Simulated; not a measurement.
**Geometry relaxation of Gd$_{2}$Y$_{3}$Al$_{15}$Cu$_{5}$ (part 1 of 3)**

- system: Gd$_{2}$Y$_{3}$Al$_{15}$Cu$_{5}$ (25 atoms in the cell)
- method: DFT PBE, scalar-relativistic, plane waves, PAW, spin-polarised

The structure derives from a Materials Project entry. It belongs to a series of runs on one base structure; here: 2 Gd, 3 Y on the 5 sites of Gd, cell and atoms relaxed. Figures and captions count atoms from 1; the log counts them from 0 in places.

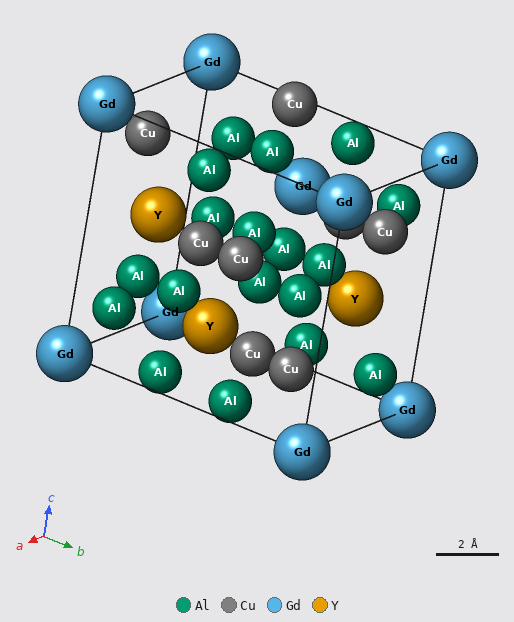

*The starting structure (spheres-only view of the cell of the calculation, seen slightly off an axis). An atom can appear more than once, as a periodic image.*

### Input
```yaml
crystal:
  lattice:
    - [2.0733988431, 6.2201965292, -5.3607952254]
    - [-6.2201965292, 2.0733988431, 5.3607952254]
    - [6.2201965292, -2.0733988431, 5.3607952254]
  atoms:
    - { symbol: Al, position: [0.4035836341, 0.0078351629, 0.2118849852] }
    - { symbol: Al, position: [0.6001991098, 0.8094006946, 0.6062284514] }
    - { symbol: Al, position: [0.0023976242, 0.4098374869, 0.4114824916] }
    - { symbol: Al, position: [0.8009816459, 0.6076002929, 0.0144692271] }
    - { symbol: Al, position: [0.197682183, 0.2119401494, 0.8108097391] }
    - { symbol: Al, position: [0.0985420961, 0.1470768396, 0.4486076967] }
    - { symbol: Al, position: [0.3029558739, 0.9479968104, 0.8481246948] }
    - { symbol: Al, position: [0.7067952267, 0.5535951371, 0.6507372037] }
    - { symbol: Al, position: [0.5058183976, 0.7557985299, 0.2505837064] }
    - { symbol: Al, position: [0.89904175, 0.3505221371, 0.0467717154] }
    - { symbol: Al, position: [0.300204835, 0.4507845047, 0.3467763681] }
    - { symbol: Al, position: [0.5021253192, 0.2555033804, 0.7507952909] }
    - { symbol: Al, position: [0.8970902418, 0.8487907326, 0.5483950092] }
    - { symbol: Al, position: [0.7028240904, 0.0506556006, 0.1519529285] }
    - { symbol: Al, position: [0.098500796, 0.6481241343, 0.9454735475] }
    - { symbol: Cu, position: [0.9983900125, 0.6297147405, 0.6275580148] }
    - { symbol: Cu, position: [0.1991649255, 0.4318666605, 0.033719521] }
    - { symbol: Cu, position: [0.5992675393, 0.0274380376, 0.8250031072] }
    - { symbol: Cu, position: [0.404253544, 0.2340687304, 0.4330692958] }
    - { symbol: Cu, position: [0.8016355792, 0.8259813798, 0.2288073615] }
    - { symbol: Gd, position: [0.3983120286, 0.5954483323, 0.8028361608], spin: 7.0 }
    - { symbol: "Y", position: [0.5993153544, 0.4017679117, 0.2006531861] }
    - { symbol: Gd, position: [0.002703756, 0.0020123331, 0.0007875183], spin: 7.0 }
    - { symbol: "Y", position: [0.8048024495, 0.2027248462, 0.6030959375] }
    - { symbol: "Y", position: [0.2051559073, 0.8022611765, 0.4025611543] }
basis:
  ecutwfc: 420
kpoints:
  mp_grid: { grid: [4, 4, 4] }
hamiltonian:
  xc: pbe
scf:
  occupations: { method: gaussian, width: 0.05 }
  lower_state_search: "off"
output:
  forces: true
  stress: true
  eigenvalues: true
  populations: true
  hubbard: { sites: [{ species: Gd, l: f }] }
  write_density: true
  write_potential: true
  elf: true
  volumetric_format: npy
magnetization:
  spin_polarized: true
relax:
  adjacent_minimum: "off"
  f_tol: 0.03
  max_steps: 45
  cell: { stress_tol: 0.2 }
```

Machine: 8 threads of Arm Neoverse V1, 24 GiB of memory available, shared host.

Launched with:
```bash
dft run input.yaml --threads 8 --pin off --max-ram 14336MiB --backend cpu --events-out ev --progress --plain --runs-dir out
```

### Output
```
Gd: projections on atomic orbitals take those of the free atom [Kr 4d10] 4f7 5s2 5p6 5d1 6s2, of charge +0.00 (hamiltonian.pseudopotentials.projection_atoms); the dataset's partial waves leave at most 2.5e-4 of an orbital's norm unspanned inside its sphere
Engine: dft, aarch64-unknown-linux-gnu
Pseudopotentials: kind: paw
Pseudopotential: Al, paw, valence charge 3, recommended cutoff 420 eV (normal), Al.paw
Pseudopotential: Cu, paw, valence charge 19, recommended cutoff 420 eV (normal), Cu.paw
Pseudopotential: Gd, paw, valence charge 18, recommended cutoff 420 eV (normal), Gd.paw
Pseudopotential: Y, paw, valence charge 11, recommended cutoff 420 eV (normal), Y.paw
Functional definition: PBE
  parameter kappa = 0.804
  parameter beta = 0.06672455060314922
  exchange = pbe_x(kappa = kappa, mu = beta*pi^2/3)
  correlation = pbe_c(beta = beta)
Crystal: 25 atoms, lattice volume = 460.919 Å³
Basis set: ecut = 420 eV, 8989 PW (Γ), exchange–correlation on 120×120×120 points (8 copies of the dense FFT grid, shifted against one another)
Bands: 137, of which v1, the nominal top of the filled ones, is band 105 counted from 1 (104 counted from 0)
Symmetry: 1 space group operations
Space group: P1 (ITA 1), of the structure as read, at distance tolerance 7.7e-5 Å
Magnetic group: BNS 1.1 (UNI 1), of the structure as read, at distance tolerance 7.7e-5 Å
k-points: 36 of 64 (time reversal used)
Non-local potential: Al, projectors of the file, l = 0: 2, l = 1: 2, l = 2: 1
Non-local potential: Cu, projectors of the file, l = 0: 3, l = 1: 2, l = 2: 3, l = 3: 1
Non-local potential: Gd, projectors of the file, l = 0: 3, l = 1: 2, l = 2: 2, l = 3: 3
Non-local potential: Y, projectors of the file, l = 0: 3, l = 1: 2, l = 2: 2, l = 3: 1
PAW form: soft (Blöchl's): semilocal exchange-correlation on the pseudo side does not see the compensation charge
PAW one-centre angular grid: Al, 110 points (default); XC on 64 Gauss nodes
PAW one-centre angular grid: Cu, 590 points (default); XC on 64 Gauss nodes
PAW one-centre angular grid: Gd, 590 points (default); XC on 64 Gauss nodes
PAW one-centre angular grid: Y, 590 points (default); XC on 64 Gauss nodes
Initial density: superposition of atomic densities (chi_scale 0.1, normalization cell, long waves kept (reshape's long-wave potential 0.02 eV rms))
Starting moments: Σ|m| = 14 μB on 2 of 25 sites
Initial wavefunctions: pseudopotential atomic-orbital guess
Functional: x = pbe(κ = 0.804, μ = 0.2195149727645171), c = pbe(β = 0.06672455060314922)
SCF iter   1: F=—  HF=-71446.206475 eV  |F-HF|=—  |Δ(HF+E_count)|=         —  Δρ=3.81e-1 (↑2.64e-1 ↓3.81e-1)  dr2=1.97e3  dr2_m=4.87e1  M=1.313 μB ∫|m|=2.400 μB  β_m=0.02  ethr=3.10e-3  ⟨swp⟩=6.6  Hψ=39914  notcnv=0  defer=159
Mixer restart at iter 1: flushing history
preconditioner: auto → Kerker (q_TF=auto, 2.391 Å⁻¹)  [metal: Δε(μ)=0.002 eV  Ē_g=4.763 eV  σ=0.050 eV  W_gap=0.02  n_scr=104 (ndim 8)  ℏωp=19.6 eV  f_vac=0.000  D(μ)=28.25/eV (n_scr^D=304)]
spin=Collinear: Kerker preconditioning applied to the charge; magnetization (m = ρ↑ − ρ↓) channel mixes plain (no charge-response kernel on spin).
SCF iter   2: F=—  HF=-71419.884767 eV  |F-HF|=—  |Δ(HF+E_count)|=    2.63e1  Δρ=1.52e-1 (↑1.35e-1 ↓1.52e-1)  dr2=1.66e2  dr2_m=4.00e1  M=14.298 μB ∫|m|=15.426 μB  β_m=0.13  ethr=3.10e-3  ⟨swp⟩=4.0  Hψ=18707  notcnv=0  defer=1774
Mixer restart at iter 2: flushing history
SCF iter   3: F=—  HF=-71414.393006 eV  |F-HF|=—  |Δ(HF+E_count)|=    5.49e0  Δρ=1.24e-1 (↑1.04e-1 ↓1.24e-1)  dr2=8.72e1  dr2_m=3.14e1  M=14.323 μB ∫|m|=15.333 μB  β_m=0.20  ethr=3.10e-3  ⟨swp⟩=2.4  Hψ=14386  notcnv=0  defer=1476
Mixer restart at iter 3: flushing history
SCF iter   4: F=—  HF=-71410.205780 eV  |F-HF|=—  |Δ(HF+E_count)|=    4.19e0  Δρ=9.54e-2 (↑7.61e-2 ↓9.54e-2)  dr2=4.08e1  dr2_m=2.10e1  M=14.304 μB ∫|m|=15.182 μB  β_m=0.32  ethr=3.10e-3  ⟨swp⟩=2.2  Hψ=12646  notcnv=0  defer=1476
Mixer restart at iter 4: flushing history
SCF iter   5: F=—  HF=-71406.972129 eV  |F-HF|=—  |Δ(HF+E_count)|=    3.23e0  Δρ=6.36e-2 (↑4.89e-2 ↓6.36e-2)  dr2=1.75e1  dr2_m=1.00e1  M=14.222 μB ∫|m|=14.959 μB  β_m=0.66  ethr=3.10e-3  ⟨swp⟩=2.1  Hψ=16685  notcnv=0  defer=1488
Mixer restart at iter 5: flushing history
SCF iter   6: F=—  HF=-71404.295484 eV  |F-HF|=—  |Δ(HF+E_count)|=    2.68e0  Δρ=2.39e-2 (↑1.91e-2 ↓2.39e-2)  dr2=7.05e0  dr2_m=1.15e0  M=13.951 μB ∫|m|=14.563 μB  β_m=0.30  ethr=3.10e-3  ⟨swp⟩=2.3  Hψ=15248  notcnv=0  defer=1488
Mixer restart at iter 6: flushing history
spin-set hold released at iteration 6 (site moments contracting): the magnetisation degrees of freedom join the quasi-Newton model from the next iteration; the mixer history was flushed
SCF iter   7: F=—  HF=-71407.255428 eV  |F-HF|=—  |Δ(HF+E_count)|=    2.96e0  Δρ=2.32e-2 (↑1.42e-2 ↓2.32e-2)  dr2=3.60e0  dr2_m=1.02e0  M=14.143 μB ∫|m|=14.793 μB  β_m=0.65  ethr=3.10e-3  ⟨swp⟩=2.1  Hψ=14921  notcnv=0  defer=1466
SCF iter   8: F=—  HF=-71422.636843 eV  |F-HF|=—  |Δ(HF+E_count)|=    1.54e1  Δρ=3.95e-1 (↑1.63e-2 ↓3.95e-1)  dr2=9.31e2  dr2_m=1.61e2  M=1.133 μB ∫|m|=1.518 μB  β_m=0.35  ethr=1.72e-3  ⟨swp⟩=3.6  Hψ=19906  notcnv=0  defer=1471  recentre
SCF iter   9: F=—  HF=-71410.237714 eV  |F-HF|=—  |Δ(HF+E_count)|=    1.24e1  Δρ=1.18e-2 (↑5.95e-3 ↓1.18e-2)  dr2=1.17e0  dr2_m=8.78e-2  M=14.174 μB ∫|m|=14.746 μB  β_m=0.50  ethr=1.72e-3  ⟨swp⟩=4.2  Hψ=21491  notcnv=0  defer=1486
SCF iter  10: F=—  HF=-71410.304850 eV  |F-HF|=—  |Δ(HF+E_count)|=   6.71e-2  Δρ=1.10e-2 (↑2.73e-3 ↓1.10e-2)  dr2=7.78e-1  dr2_m=1.10e-1  M=14.180 μB ∫|m|=14.725 μB  β_m=0.50  ethr=5.61e-4  ⟨swp⟩=2.6  Hψ=15941  notcnv=0  defer=1424
SCF iter  11: F=—  HF=-71410.253421 eV  |F-HF|=—  |Δ(HF+E_count)|=   5.14e-2  Δρ=1.08e-2 (↑3.44e-3 ↓1.08e-2)  dr2=7.66e-1  dr2_m=1.10e-1  M=14.163 μB ∫|m|=14.701 μB  β_m=0.47  ethr=3.72e-4  ⟨swp⟩=2.0  Hψ=15896  notcnv=0  defer=1428
SCF iter  12: F=—  HF=-71410.200365 eV  |F-HF|=—  |Δ(HF+E_count)|=   5.31e-2  Δρ=9.26e-3 (↑5.48e-4 ↓9.26e-3)  dr2=4.92e-1  dr2_m=9.44e-2  M=14.160 μB ∫|m|=14.680 μB  β_m=0.55  ethr=3.66e-4  ⟨swp⟩=2.5  Hψ=9585  notcnv=0  defer=1428
SCF iter  13: F=—  HF=-71410.173937 eV  |F-HF|=—  |Δ(HF+E_count)|=   2.64e-2  Δρ=7.92e-3 (↑4.63e-4 ↓7.92e-3)  dr2=3.71e-1  dr2_m=6.67e-2  M=14.156 μB ∫|m|=14.673 μB  β_m=0.45  ethr=2.36e-4  ⟨swp⟩=2.3  Hψ=9644  notcnv=0  defer=1428
SCF iter  14: F=—  HF=-71410.156533 eV  |F-HF|=—  |Δ(HF+E_count)|=   1.74e-2  Δρ=7.17e-3 (↑3.54e-4 ↓7.17e-3)  dr2=3.03e-1  dr2_m=5.44e-2  M=14.153 μB ∫|m|=14.669 μB  β_m=0.32  ethr=1.78e-4  ⟨swp⟩=2.2  Hψ=11002  notcnv=0  defer=1428
SCF iter  15: F=—  HF=-71410.138959 eV  |F-HF|=—  |Δ(HF+E_count)|=   1.76e-2  Δρ=6.29e-3 (↑3.55e-4 ↓6.29e-3)  dr2=2.31e-1  dr2_m=4.23e-2  M=14.149 μB ∫|m|=14.663 μB  β_m=0.04  ethr=1.45e-4  ⟨swp⟩=2.0  Hψ=9790  notcnv=0  defer=1427
SCF iter  16: F=—  HF=-71410.101477 eV  |F-HF|=—  |Δ(HF+E_count)|=   3.75e-2  Δρ=4.00e-3 (↑9.90e-4 ↓4.00e-3)  dr2=6.71e-2  dr2_m=2.17e-2  M=14.134 μB ∫|m|=14.640 μB  β_m=0.33  ethr=1.10e-4  ⟨swp⟩=3.1  Hψ=14917  notcnv=0  defer=1438
SCF iter  17: F=—  HF=-71410.093005 eV  |F-HF|=—  |Δ(HF+E_count)|=   8.47e-3  Δρ=6.12e-4 (↑5.44e-4 ↓6.12e-4)  dr2=7.17e-3  dr2_m=1.01e-4  M=14.103 μB ∫|m|=14.589 μB  β_m=0.54  ethr=3.21e-5  ⟨swp⟩=2.5  Hψ=17608  notcnv=0  defer=1469
SCF iter  18: F=—  HF=-71410.092445 eV  |F-HF|=—  |Δ(HF+E_count)|=   5.60e-4  Δρ=5.95e-4 (↑3.63e-4 ↓5.95e-4)  dr2=3.38e-3  dr2_m=3.01e-4  M=14.116 μB ∫|m|=14.612 μB  β_m=0.68  ethr=3.43e-6  ⟨swp⟩=2.3  Hψ=15421  notcnv=0  defer=1477
SCF iter  19: F=—  HF=-71410.092433 eV  |F-HF|=—  |Δ(HF+E_count)|=   1.20e-5  Δρ=5.01e-4 (↑4.75e-4 ↓5.01e-4)  dr2=3.19e-3  dr2_m=8.38e-6  M=14.113 μB ∫|m|=14.609 μB  β_m=0.54  ethr=1.62e-6  ⟨swp⟩=2.0  Hψ=16516  notcnv=0  defer=1477
SCF iter  20: F=—  HF=-71410.092021 eV  |F-HF|=—  |Δ(HF+E_count)|=   4.12e-4  Δρ=3.13e-4 (↑1.76e-4 ↓3.13e-4)  dr2=8.99e-4  dr2_m=6.35e-5  M=14.112 μB ∫|m|=14.608 μB  β_m=0.50  ethr=1.53e-6  ⟨swp⟩=2.0  Hψ=11292  notcnv=0  defer=1477
SCF iter  21: F=—  HF=-71410.091839 eV  |F-HF|=—  |Δ(HF+E_count)|=   1.82e-4  Δρ=1.13e-4 (↑6.73e-5 ↓1.13e-4)  dr2=1.14e-4  dr2_m=8.32e-6  M=14.114 μB ∫|m|=14.613 μB  β_m=0.53  ethr=4.30e-7  ⟨swp⟩=2.0  Hψ=12659  notcnv=0  defer=1477
SCF iter  22: F=—  HF=-71410.091817 eV  |F-HF|=—  |Δ(HF+E_count)|=   2.21e-5  Δρ=5.07e-5 (↑2.94e-5 ↓5.07e-5)  dr2=2.73e-5  dr2_m=1.69e-6  M=14.115 μB ∫|m|=14.616 μB  β_m=0.52  ethr=5.47e-8  ⟨swp⟩=2.0  Hψ=14352  notcnv=0  defer=1477
SCF iter  23: F=—  HF=-71410.092203 eV  |F-HF|=—  |Δ(HF+E_count)|=   3.87e-4  Δρ=3.79e-5 (↑2.38e-5 ↓3.79e-5)  dr2=1.45e-5  dr2_m=7.71e-7  M=14.115 μB ∫|m|=14.616 μB  β_m=0.46  ethr=1.31e-8  ⟨swp⟩=2.0  Hψ=12583  notcnv=0  defer=1476
SCF iter  24: F=—  HF=-71410.092201 eV  |F-HF|=—  |Δ(HF+E_count)|=   2.08e-6  Δρ=9.22e-6 (↑9.05e-6 ↓9.22e-6)  dr2=1.31e-6  dr2_m=2.35e-8  M=14.115 μB ∫|m|=14.616 μB  β_m=0.63  ethr=6.92e-9  ⟨swp⟩=2.0  Hψ=11990  notcnv=0  defer=1476
SCF iter  25: F=—  HF=-71410.092201 eV  |F-HF|=—  |Δ(HF+E_count)|=   2.42e-7  Δρ=9.90e-6 (↑9.58e-6 ↓9.90e-6)  dr2=1.22e-6  dr2_m=1.35e-8  M=14.115 μB ∫|m|=14.616 μB  β_m=0.60  ethr=6.27e-10  ⟨swp⟩=2.0  Hψ=14284  notcnv=0  defer=1476
SCF iter  26: F=—  HF=-71410.092201 eV  |F-HF|=—  |Δ(HF+E_count)|=   7.29e-8  Δρ=6.72e-6 (↑6.16e-6 ↓6.72e-6)  dr2=6.13e-7  dr2_m=4.75e-9  M=14.115 μB ∫|m|=14.616 μB  β_m=0.49  ethr=5.83e-10  ⟨swp⟩=2.0  Hψ=12997  notcnv=0  defer=1476
SCF iter  27: F=-71410.092201 eV  HF=-71410.092201 eV  |F-HF|=7.29e-9  |Δ(HF+E_count)|=   1.03e-7  Δρ=1.36e-6 (↑9.97e-7 ↓1.36e-6)  dr2=2.34e-8  dr2_m=6.38e-10  M=14.115 μB ∫|m|=14.616 μB  ethr=4.78e-11  ⟨swp⟩=15.9  Hψ=84040  notcnv=0
SCF 1 converged in 27 iterations: F = -71410.092201 eV  dr2 = 2.34e-8
  greatest PAW one-centre occupation: 1.000 electrons in one spin orbital (limit 2), on the Cu atom at site 18 (counted from 0), in its partial waves of l = 0
relax step   1: F+E_penalty+E_count = -71410.09220105 eV  Δ(F+E_penalty+E_count) = +0.000e0 eV  max|allowed force component| = 3.265e-1 eV/Å  Δτ_max = 0.0000 Å  P = +0.142 GPa  Ω = 460.919 Å³  (27 SCF iters, dr2 threshold 1.00e-7 eV, accepted)
Crystal: 25 atoms, lattice volume = 460.007 Å³
Basis set: ecut = 420 eV, 8979 PW (Γ), exchange–correlation on 120×120×120 points (8 copies of the dense FFT grid, shifted against one another)
Initial density: handed on by an earlier stage of this run
Starting moments: Σ|m| = 14 μB on 2 of 25 sites; this step starts from the density that it was given
Initial wavefunctions: those handed on with the density
iter 1 solved again at ethr=1.29e-4 eV; its pass at ethr=3.10e-3 eV (dr2=2.69e-1 eV) is discarded
SCF iter   1: F=—  HF=-71409.134252 eV  |F-HF|=—  |Δ(HF+E_count)|=         —  Δρ=2.82e-2 (↑2.40e-2 ↓2.82e-2)  dr2=2.67e-1  dr2_m=2.85e0  M=14.132 μB ∫|m|=14.633 μB  β_m=0.30  ethr=1.29e-4  ⟨swp⟩=4.6  Hψ=42772  notcnv=0  defer=6
preconditioner: auto → Kerker (q_TF=auto, 2.392 Å⁻¹)  [metal: Δε(μ)=0.014 eV  Ē_g=5.806 eV  σ=0.050 eV  W_gap=0.15  n_scr=104 (ndim 8)  ℏωp=19.7 eV  f_vac=0.000  D(μ)=6.63/eV (n_scr^D=26)]
spin=Collinear: Kerker preconditioning applied to the charge; magnetization (m = ρ↑ − ρ↓) channel mixes plain (no charge-response kernel on spin).
SCF iter   2: F=—  HF=-71409.618803 eV  |F-HF|=—  |Δ(HF+E_count)|=   4.85e-1  Δρ=2.03e-2 (↑1.75e-2 ↓2.03e-2)  dr2=1.62e-1  dr2_m=1.50e0  M=14.129 μB ∫|m|=14.626 μB  β_m=0.65  ethr=1.28e-4  ⟨swp⟩=2.0  Hψ=18076  notcnv=0  defer=48
SCF iter   3: F=—  HF=-71410.174901 eV  |F-HF|=—  |Δ(HF+E_count)|=   5.56e-1  Δρ=2.68e-3 (↑2.24e-3 ↓2.68e-3)  dr2=9.55e-2  dr2_m=1.36e-3  M=14.130 μB ∫|m|=14.620 μB  β_m=0.52  ethr=7.76e-5  ⟨swp⟩=3.7  Hψ=23444  notcnv=0  defer=55
SCF iter   4: F=—  HF=-71410.155280 eV  |F-HF|=—  |Δ(HF+E_count)|=   1.96e-2  Δρ=7.68e-4 (↑7.11e-4 ↓7.68e-4)  dr2=1.09e-2  dr2_m=2.67e-4  M=14.126 μB ∫|m|=14.619 μB  β_m=0.61  ethr=4.57e-5  ⟨swp⟩=2.1  Hψ=17304  notcnv=0  defer=666
SCF iter   5: F=—  HF=-71410.154546 eV  |F-HF|=—  |Δ(HF+E_count)|=   7.34e-4  Δρ=8.18e-4 (↑5.73e-4 ↓8.18e-4)  dr2=8.79e-3  dr2_m=2.00e-4  M=14.120 μB ∫|m|=14.608 μB  β_m=0.48  ethr=5.23e-6  ⟨swp⟩=2.0  Hψ=17157  notcnv=0  defer=691
SCF iter   6: F=—  HF=-71410.152837 eV  |F-HF|=—  |Δ(HF+E_count)|=   1.71e-3  Δρ=1.48e-4 (↑1.11e-4 ↓1.48e-4)  dr2=9.72e-4  dr2_m=8.31e-6  M=14.125 μB ∫|m|=14.616 μB  β_m=0.55  ethr=4.21e-6  ⟨swp⟩=2.0  Hψ=14662  notcnv=0  defer=720
SCF iter   7: F=—  HF=-71410.153073 eV  |F-HF|=—  |Δ(HF+E_count)|=   2.36e-4  Δρ=7.01e-5 (↑5.96e-5 ↓7.01e-5)  dr2=2.18e-4  dr2_m=2.93e-6  M=14.125 μB ∫|m|=14.616 μB  β_m=0.72  ethr=4.65e-7  ⟨swp⟩=1.5  Hψ=11415  notcnv=0  defer=689
SCF iter   8: F=—  HF=-71410.153084 eV  |F-HF|=—  |Δ(HF+E_count)|=   1.08e-5  Δρ=1.34e-4 (↑7.73e-5 ↓1.34e-4)  dr2=2.20e-4  dr2_m=6.29e-6  M=14.123 μB ∫|m|=14.613 μB  β_m=0.72  ethr=1.04e-7  ⟨swp⟩=2.0  Hψ=14996  notcnv=0  defer=689
SCF iter   9: F=—  HF=-71410.153033 eV  |F-HF|=—  |Δ(HF+E_count)|=   5.10e-5  Δρ=2.95e-5 (↑2.55e-5 ↓2.95e-5)  dr2=1.07e-5  dr2_m=1.24e-7  M=14.124 μB ∫|m|=14.615 μB  β_m=0.64  ethr=1.04e-7  ⟨swp⟩=2.0  Hψ=13512  notcnv=0  defer=689
SCF iter  10: F=—  HF=-71410.153032 eV  |F-HF|=—  |Δ(HF+E_count)|=   9.48e-7  Δρ=2.08e-5 (↑2.04e-5 ↓2.08e-5)  dr2=5.36e-6  dr2_m=2.51e-8  M=14.124 μB ∫|m|=14.615 μB  β_m=0.55  ethr=5.12e-9  ⟨swp⟩=2.0  Hψ=16302  notcnv=0  defer=688
SCF iter  11: F=-71410.153030 eV  HF=-71410.153031 eV  |F-HF|=9.54e-7  |Δ(HF+E_count)|=   7.47e-7  Δρ=8.60e-6 (↑7.99e-6 ↓8.60e-6)  dr2=9.41e-7  dr2_m=1.11e-8  M=14.124 μB ∫|m|=14.615 μB  ethr=1.20e-9  ⟨swp⟩=14.4  Hψ=82116  notcnv=0
SCF 2 converged in 11 iterations: F = -71410.153030 eV  dr2 = 9.41e-7
[... from here on the iterations of each SCF are left out, up to the last one ...]
relax step   2: F+E_penalty+E_count = -71410.15303004 eV  Δ(F+E_penalty+E_count) = -6.083e-2 eV  max|allowed force component| = 3.899e-1 eV/Å  Δτ_max = 0.1258 Å  P = +0.249 GPa  Ω = 460.007 Å³  energy of the carried Pulay correction = +2.904e-4 eV  (11 SCF iters, dr2 threshold 2.50e-6 eV, accepted)
```
